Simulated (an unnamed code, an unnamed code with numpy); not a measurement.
# CdS (Greenockite): photoexcited carriers and the lattice, part 2 of 2

What does a dense electron–hole plasma do to the lattice of CdS (Greenockite)?

unnamed code; DFT PBE, scalar-relativistic, plane waves, PAW.

So far. Step 3 (Ground state, excited electrons 0 e/cell): At this level the gap is 1.20 eV on the k-mesh of the self-consistent run, which can miss the band edges.

The database entry behind the starting cell differs from later determinations by our own check (about 0.35 % long), so it need not match the best structure at ambient conditions.

## Step 4: Phonons, excited electrons 0 e/cell

The force constants come from forces on displaced atoms.

File input.yaml:

```yaml
crystal:
  lattice:
    - [4.1499997542, 0.0, 0.0]
    - [-2.0749998771, 3.5940052129, 0.0]
    - [0.0, 0.0, 6.737]
  atoms:
    - { symbol: Cd, position: [0.3333333333, 0.6666666667, -0.0010301917] }
    - { symbol: Cd, position: [0.6666666667, 0.3333333333, 0.4989698083] }
    - { symbol: S, position: [0.3333333333, 0.6666666667, 0.3760301917] }
    - { symbol: S, position: [0.6666666667, 0.3333333333, 0.8760301917] }
kpoints:
  mp_grid: { grid: [9, 9, 6] }
hamiltonian:
  xc: pbe
scf:
  occupations: { method: fermi_dirac, width: 0.1 }
  n_extra_bands: 10
output:
  eigenvalues: true
phonons:
  method: fd
  supercell: [1, 1, 1]
```

Started as:

```console
$ dft run input.yaml --threads 4 --pin off --max-ram 8192MiB --backend cpu --events-out ev --progress --plain --runs-dir out
```

Numbers of over 12 decimals in the logs are rounded to 6 here.

Output:

```text
[...]
Crystal: 4 atoms, lattice volume = 100.483 Å³
Basis set: ecut = 420 eV, 1973 PW (Γ), exchange–correlation on 60×60×96 points (8 copies of the dense FFT grid, shifted against one another)
Bands: 36, of which v1, the nominal top of the filled ones, is band 26 counted from 1 (25 counted from 0)
Symmetry: 12 space group operations
k-points: 48 of 486 (time reversal used)
[...]
SCF iter   1: F=—  HF=-18315.638051 eV  |F-HF|=—  |Δ(HF+E_count)|=         —  Δρ=6.28e-4  dr2=4.59e-4  ethr=1.77e-3  ⟨swp⟩=6.6  Hψ=7342  notcnv=0  defer=50
[...]
SCF iter   8: F=-18315.639581 eV  HF=-18315.639581 eV  |F-HF|=5.09e-11  |Δ(HF+E_count)|=  9.90e-10  Δρ=1.70e-7  dr2=3.72e-11  ethr=1.00e-12  ⟨swp⟩=8.9  Hψ=6845  notcnv=0
SCF 1 converged in 8 iterations: F = -18315.639581 eV  dr2 = 3.72e-11
[...]
Symmetry: 2 space group operations
k-points: 140 of 486 (time reversal used)
[...]
SCF iter   7: F=-18315.639562 eV  HF=-18315.639562 eV  |F-HF|=0.00e0  |Δ(HF+E_count)|=  5.09e-11  Δρ=2.92e-8  dr2=1.17e-12  ethr=1.00e-12  ⟨swp⟩=5.0  Hψ=17478  notcnv=0
SCF 2 converged in 7 iterations: F = -18315.639562 eV  dr2 = 1.17e-12
[...]
SCF iter   5: F=-18315.639561 eV  HF=-18315.639561 eV  |F-HF|=7.28e-12  |Δ(HF+E_count)|=  1.46e-11  Δρ=6.47e-8  dr2=2.28e-12  ethr=1.00e-12  ⟨swp⟩=5.0  Hψ=17684  notcnv=0
SCF 3 converged in 5 iterations: F = -18315.639561 eV  dr2 = 2.28e-12
[...]
SCF iter   8: F=-18315.639563 eV  HF=-18315.639563 eV  |F-HF|=0.00e0  |Δ(HF+E_count)|=  3.27e-11  Δρ=3.48e-8  dr2=1.71e-12  ethr=1.00e-12  ⟨swp⟩=5.0  Hψ=17922  notcnv=0
SCF 4 converged in 8 iterations: F = -18315.639563 eV  dr2 = 1.71e-12
[...]
SCF iter   5: F=-18315.639565 eV  HF=-18315.639565 eV  |F-HF|=7.28e-12  |Δ(HF+E_count)|=  1.46e-11  Δρ=3.55e-8  dr2=1.29e-12  ethr=1.00e-12  ⟨swp⟩=5.0  Hψ=17603  notcnv=0
SCF 5 converged in 5 iterations: F = -18315.639565 eV  dr2 = 1.29e-12
SCF converged after 8 iterations
Free energy (F): -18315.639581 eV
[...]
Internal energy: -18315.639514 eV  (E = F + TS)
E sigma→0 (E₀):  -18315.639548 eV
Entropy (-TS):   -0.000066 eV (-0.017 meV/atom)
Fermi energy:    7.470400 eV
[...]
--- Forces (eV/Å), atoms counted from 1 ---
  atom   1  Cd    -0.00000000    -0.00000000    -0.00057734
  atom   2  Cd     0.00000000     0.00000000    -0.00057734
  atom   3  S     -0.00000000    -0.00000000     0.00057827
  atom   4  S     -0.00000000     0.00000000     0.00057827
  max |Σ_I F_I| component: 1.86e-6 eV/Å
--- Band table (eV; the first three rows and the last of 48) ---
  k-point 0: bands = [... 22 lower, 5.9852, 6.6918, 6.7289, 6.7289, 7.9291, 9.5010, 13.1894, 13.1894, ... 6 higher]
  k-point 1: bands = [... 22 lower, 6.0320, 6.1480, 6.6757, 6.6757, 8.4349, 9.5384, 13.2170, 13.2170, ... 6 higher]
  k-point 2: bands = [... 22 lower, 6.1618, 6.1618, 6.5331, 6.5331, 9.1503, 9.6125, 12.8524, 13.3217, ... 6 higher]
  k-point 47: bands = [... 22 lower, 4.3442, 4.3442, 5.6402, 5.6402, 11.1228, 11.1228, 12.8435, 12.8435, ... 6 higher]
--- Phonons: 4 displaced members + reference (amplitude 0.0025 Å, Σ member SCF iterations 25) ---
  symmetry images taken by strict's conditions (phonons.symmetry_images: auto; settled by no image being taken that strict refuses)
  ASR residual: 3.691e-4 → 0.000e0 eV/Å²; symmetrization residual: 5.080e-5 eV/Å²
  largest component of a force at the reference: 5.8e-4 eV/Å
  ASR residual per site (eV/Å²): 3.69e-4 3.69e-4 1.51e-4 1.51e-4
  Γ frequencies (cm⁻¹): 0.00 0.00 0.00 39.72 39.72 132.43 226.56 234.11 234.11 247.46 247.46 294.80
  density of states and harmonic sums: on the 17×17×9 q-mesh, interpolated from the force constants of a 1×1×1 supercell (no non-analytic term)
  largest difference from the sums on the solved wave vectors: F 4.61e-1 eV, S 7.20e-4 and C_V 2.58e-4 eV/K
  zero-point energy: 0.121668 eV/cell   skipped modes (ω ≤ 0): 3   left out of the sums: 9.61e-5 of the cell's modes: C_V's classical limit lies that fraction below 3 k_B per atom; for a crystal, a wire or a layer, F and S can be off by more, and a phonons.interpolated_qmesh denser along its periods is the remedy for the sampling
```

Wall time 30 s (4 threads of Arm Neoverse V2, shared host); peak memory 0.69 GiB; 2 min of CPU time.

This step gave:

```
point group : 6mm
```

## Step 5: Self-consistent run, excited carriers

Edit input.yaml of step 4 so:

```diff
@@ -15,8 +15,8 @@
 scf:
-  occupations: { method: fermi_dirac, width: 0.1 }
+  occupations: { method: fermi_dirac, width: 0.1, conduction_electrons: 0.08 }
   n_extra_bands: 10
 output:
+  forces: true
+  stress: true
   eigenvalues: true
-phonons:
-  method: fd
-  supercell: [1, 1, 1]
+  populations: true
```

Output:

```text
[...]
Crystal: 4 atoms, lattice volume = 100.483 Å³
Basis set: ecut = 420 eV, 1973 PW (Γ), exchange–correlation on 60×60×96 points (8 copies of the dense FFT grid, shifted against one another)
Bands: 37, of which v1, the nominal top of the filled ones, is band 26 counted from 1 (25 counted from 0)
Symmetry: 12 space group operations
[...]
k-point 2: bands = [... 22 lower, 6.1375, 6.1375, 6.5078, 6.5078, 9.1317, 9.5987, 12.8396, 13.3114, ... 7 higher]
  k-point 47: bands = [... 22 lower, 4.3239, 4.3239, 5.6186, 5.6186, 11.1114, 11.1114, 12.8217, 12.8217, ... 7 higher]
--- Löwdin populations: 4 sites ---
  site symbol       q [e]
     0     Cd     18.7454
     1     Cd     18.7454
     2      S      7.0640
     3      S      7.0640
  spilling = 0.007331 (of n_electrons = 52.000000)
[key lines of the parts left out:]
SCF converged after 7 iterations
Free energy (F): -18315.488496 eV
Fermi energy:    7.833476 (holes 6.651208, electrons 9.015744) eV
P = ⅓ Tr σ = 2.4275 GPa (24.275 kbar)
```

Elapsed: 4.7 s, on 4 threads; peak memory 0.43 GiB; 18 s of CPU time.

## Step 6: Phonons, excited electrons 0.08 e/cell

Edit input.yaml of step 5 so:

```diff
@@ -18,5 +18,5 @@
 output:
-  forces: true
-  stress: true
   eigenvalues: true
-  populations: true
+phonons:
+  method: fd
+  supercell: [1, 1, 1]
```

Output:

```text
[...]
Crystal: 4 atoms, lattice volume = 100.483 Å³
Basis set: ecut = 420 eV, 1973 PW (Γ), exchange–correlation on 60×60×96 points (8 copies of the dense FFT grid, shifted against one another)
Bands: 37, of which v1, the nominal top of the filled ones, is band 26 counted from 1 (25 counted from 0)
Symmetry: 12 space group operations
k-points: 48 of 486 (time reversal used)
[...]
k-point 2: bands = [... 22 lower, 6.1375, 6.1375, 6.5079, 6.5079, 9.1317, 9.5987, 12.8396, 13.3114, ... 7 higher]
  k-point 47: bands = [... 22 lower, 4.3239, 4.3239, 5.6186, 5.6186, 11.1113, 11.1113, 12.8218, 12.8218, ... 7 higher]
[...]
ASR residual: 2.594e-4 → 0.000e0 eV/Å²; symmetrization residual: 3.794e-4 eV/Å²
  largest component of a force at the reference: 7.0e-3 eV/Å
  ASR residual per site (eV/Å²): 2.59e-4 2.59e-4 1.32e-4 1.32e-4
[...]
[key lines of the parts left out:]
SCF converged after 9 iterations
Free energy (F): -18315.488496 eV
Fermi energy:    7.833487 (holes 6.651217, electrons 9.015758) eV
```

Elapsed: 33 s, on 4 threads; peak memory 0.68 GiB.

## Step 7: Self-consistent run, excited carriers

input.yaml, the sections that differ from step 6:

```yaml
scf:
  occupations: { method: fermi_dirac, width: 0.1, conduction_electrons: 0.24 }
  n_extra_bands: 10
output:
  forces: true
  stress: true
  eigenvalues: true
  populations: true
# crystal, kpoints, hamiltonian: as in step 6
# phonons: removed
```

Output:

```text
[...]
Crystal: 4 atoms, lattice volume = 100.483 Å³
Basis set: ecut = 420 eV, 1973 PW (Γ), exchange–correlation on 60×60×96 points (8 copies of the dense FFT grid, shifted against one another)
Bands: 37, of which v1, the nominal top of the filled ones, is band 26 counted from 1 (25 counted from 0)
Symmetry: 12 space group operations
[...]
k-point 2: bands = [... 22 lower, 6.0916, 6.0916, 6.4602, 6.4602, 9.0976, 9.5737, 12.8156, 13.2927, ... 7 higher]
  k-point 47: bands = [... 22 lower, 4.2862, 4.2862, 5.5760, 5.5760, 11.0892, 11.0892, 12.7846, 12.7846, ... 7 higher]
--- Löwdin populations: 4 sites ---
  site symbol       q [e]
     0     Cd     18.7795
     1     Cd     18.7795
     2      S      7.0295
     3      S      7.0295
  spilling = 0.007347 (of n_electrons = 52.000000)
[key lines of the parts left out:]
SCF converged after 7 iterations
Free energy (F): -18315.036934 eV
Fermi energy:    7.975775 (holes 6.424880, electrons 9.526671) eV
P = ⅓ Tr σ = 3.2126 GPa (32.126 kbar)
```

It took 4.7 s on 4 threads; peak memory 0.43 GiB.

## Step 8: Phonons, excited electrons 0.24 e/cell

Edit input.yaml of step 7 so:

```diff
@@ -18,5 +18,5 @@
 output:
-  forces: true
-  stress: true
   eigenvalues: true
-  populations: true
+phonons:
+  method: fd
+  supercell: [1, 1, 1]
```

Output:

```text
[...]
Crystal: 4 atoms, lattice volume = 100.483 Å³
Basis set: ecut = 420 eV, 1973 PW (Γ), exchange–correlation on 60×60×96 points (8 copies of the dense FFT grid, shifted against one another)
Bands: 37, of which v1, the nominal top of the filled ones, is band 26 counted from 1 (25 counted from 0)
Symmetry: 12 space group operations
k-points: 48 of 486 (time reversal used)
[...]
k-point 2: bands = [... 22 lower, 6.0916, 6.0916, 6.4602, 6.4602, 9.0977, 9.5737, 12.8156, 13.2927, ... 7 higher]
  k-point 47: bands = [... 22 lower, 4.2862, 4.2862, 5.5760, 5.5760, 11.0892, 11.0892, 12.7846, 12.7846, ... 7 higher]
[...]
ASR residual: 3.116e-4 → 0.000e0 eV/Å²; symmetrization residual: 2.177e-4 eV/Å²
  largest component of a force at the reference: 1.2e-2 eV/Å
  ASR residual per site (eV/Å²): 3.12e-4 3.12e-4 1.63e-4 1.63e-4
[...]
[key lines of the parts left out:]
SCF converged after 9 iterations
Free energy (F): -18315.036935 eV
Fermi energy:    7.975785 (holes 6.424883, electrons 9.526686) eV
```

Wall time 34 s (4 threads); peak memory 0.68 GiB.

## Step 9: Self-consistent run, excited carriers

input.yaml, the sections that differ from step 8:

```yaml
scf:
  occupations: { method: fermi_dirac, width: 0.1, conduction_electrons: 0.6 }
  n_extra_bands: 10
output:
  forces: true
  stress: true
  eigenvalues: true
  populations: true
# crystal, kpoints, hamiltonian: as in step 8
# phonons: removed
```

Output:

```text
[...]
Crystal: 4 atoms, lattice volume = 100.483 Å³
Basis set: ecut = 420 eV, 1973 PW (Γ), exchange–correlation on 60×60×96 points (8 copies of the dense FFT grid, shifted against one another)
Bands: 37, of which v1, the nominal top of the filled ones, is band 26 counted from 1 (25 counted from 0)
Symmetry: 12 space group operations
[...]
k-point 2: bands = [... 22 lower, 5.9814, 5.9814, 6.3459, 6.3459, 9.0218, 9.5197, 12.7629, 13.2519, ... 7 higher]
  k-point 47: bands = [... 22 lower, 4.1978, 4.1978, 5.4717, 5.4717, 11.0385, 11.0385, 12.7103, 12.7103, ... 7 higher]
--- Löwdin populations: 4 sites ---
  site symbol       q [e]
     0     Cd     18.8495
     1     Cd     18.8495
     2      S      6.9420
     3      S      6.9420
  spilling = 0.008018 (of n_electrons = 52.000000)
[key lines of the parts left out:]
SCF converged after 8 iterations
Free energy (F): -18313.770918 eV
Fermi energy:    8.003905 (holes 6.099766, electrons 9.908044) eV
P = ⅓ Tr σ = 4.9202 GPa (49.202 kbar)
```

The job ended after 4.7 s (4 threads; peak memory 0.43 GiB).

## Step 10: Phonons, excited electrons 0.6 e/cell

Edit input.yaml of step 9 so:

```diff
@@ -18,5 +18,5 @@
 output:
-  forces: true
-  stress: true
   eigenvalues: true
-  populations: true
+phonons:
+  method: fd
+  supercell: [1, 1, 1]
```

Output:

```text
[...]
Crystal: 4 atoms, lattice volume = 100.483 Å³
Basis set: ecut = 420 eV, 1973 PW (Γ), exchange–correlation on 60×60×96 points (8 copies of the dense FFT grid, shifted against one another)
Bands: 37, of which v1, the nominal top of the filled ones, is band 26 counted from 1 (25 counted from 0)
Symmetry: 12 space group operations
k-points: 48 of 486 (time reversal used)
[...]
k-point 2: bands = [... 22 lower, 5.9814, 5.9814, 6.3459, 6.3459, 9.0218, 9.5197, 12.7629, 13.2518, ... 7 higher]
  k-point 47: bands = [... 22 lower, 4.1978, 4.1978, 5.4716, 5.4716, 11.0384, 11.0384, 12.7102, 12.7102, ... 7 higher]
[...]
ASR residual: 4.208e-4 → 0.000e0 eV/Å²; symmetrization residual: 2.433e-4 eV/Å²
  largest component of a force at the reference: 9.0e-3 eV/Å
  ASR residual per site (eV/Å²): 4.21e-4 4.21e-4 1.42e-4 1.42e-4
[...]
[key lines of the parts left out:]
SCF converged after 11 iterations
Free energy (F): -18313.770918 eV
Fermi energy:    8.003870 (holes 6.099734, electrons 9.908006) eV
```

Elapsed: 35 s, on 4 threads; peak memory 0.69 GiB; 2.3 min of CPU time.

## Step 11: The series

This step: DFT PBE, scalar-relativistic, plane waves, PAW (unnamed code with numpy post-processing).

At the cell of the ground state; adiabatic phonons, no LO-TO term. Series, by row:

```tsv
x electrons a cell held in the conduction bands (e/cell)	carriers (cm^-3)	pressure change (GPa)	gap between the band sets (eV)	Fermi level - valence top (eV)	largest force component (eV/Å)	highest Γ mode (cm⁻¹)	lowest optical Γ mode (cm⁻¹)	lowest mode off Γ (cm⁻¹)
0	0	0.001	1.2	-	6.00e-4	294.8	39.7	-
0.08	7.96e20	0.359	1.21	-	0.007	289.8	38.3	-
0.24	2.39e21	1.144	1.228	-	0.0117	277.9	34.8	-
0.6	5.97e21	2.852	1.282	-	0.009	241.8	23.5	-
```

Frequency against x electrons a cell held in the conduction bands:

```tsv
x electrons a cell held in the conduction bands (e/cell)	highest Γ mode (cm⁻¹)	lowest optical Γ mode (cm⁻¹)
0.000	295	39.7
0.080	290	38.3
0.240	278	34.8
0.600	242	23.5
```

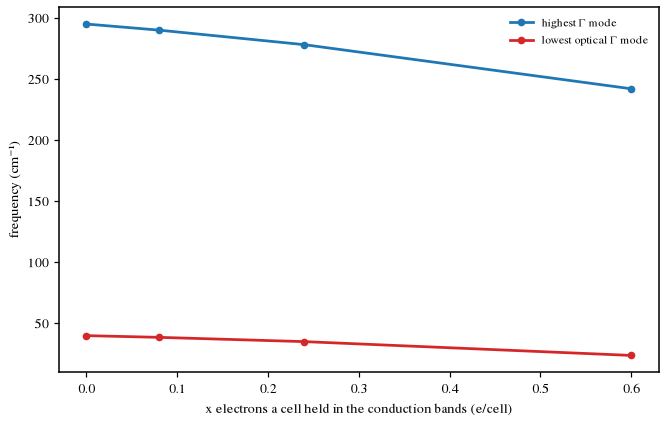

Frequency, plotted against x electrons a cell held in the conduction bands.

## Step 12: Outcome

| Item | Value |
| --- | --- |
| x electrons a cell held in the conduction bands (e/cell), first and last | 0 and 0.6 |
| carriers (cm^-3), first and last | 0 and 5.97e21 |
| pressure change (GPa), first and last | 0.001 and 2.852 |
| gap between the band sets (eV), first and last | 1.200 and 1.282 |
| largest force component (eV/Å), first and last | 6.00e-4 and 0.009 |
| highest Γ mode (cm⁻¹), first and last | 294.8 and 241.8 |
| lowest optical Γ mode (cm⁻¹), first and last | 39.7 and 23.5 |

What this shows: With 0.6 excited electrons a cell the highest zone-centre frequency falls by 18.0 %. The highest zone-centre frequency goes from 295 to 242 cm⁻¹ at the last point. At the last point the carriers raise the mean pressure on the clamped cell by 2.9 GPa. Frequencies are ranked by size, not followed by pattern, so where modes cross a single mode can soften far more than these figures show. In the members of the series only the zone centre was solved for the phonons. The ions stay at their ground-state places. The gap column is the Kohn–Sham value and leaves out the change in screened exchange among the carriers. Electrons and holes keep separate Fermi levels, as after a light pulse and before recombination. Spin–orbit coupling is left out, which can shift and split bands of the heavier elements.

[Launcher and loader lines and one remark on files are left out of these logs.]

[Logs are printed without paths, hosts, clocks, repeated set-up lines and the standing remarks that a program may print on its own settings, such as how far it seeks lower states.]

[Hosts, paths, dates, database ids (printed as entryN), source tags and the programs' standing remarks are cut or masked in the printed files.]
